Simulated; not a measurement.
# B vacancy in BP: how the atoms around it move

A B vacancy in BP, a crystal with space group F4̄3m: charge state +1, in a supercell of 53 atoms whose total spin moment was set to 2 μB. The atoms were relaxed with r²SCAN.

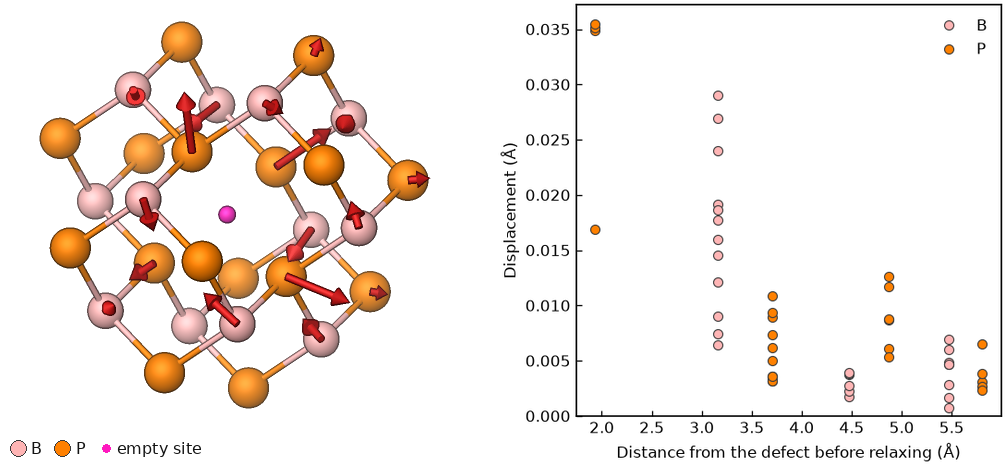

Left: the surroundings of the defect before relaxing, with arrows 42 times as long as the displacements. Right: how far each atom moves.

The nearest neighbours of the empty site are four P. Their distance from it grows from 1.93 to 1.96 Å on average. The largest displacement is 0.04 Å; beyond 4.7 Å, half the shortest distance between a defect and its periodic image, no atom moves by more than 0.02 Å.

Measured cost: 2.9 min on 8 threads of Intel Xeon Platinum 8375C at 2.90GHz (Ice Lake), shared host (relaxation of atoms, r2SCAN, spin-polarised, B26P27, 53 atoms, charge +1, k-mesh 2×2×2, cutoff 500 eV).
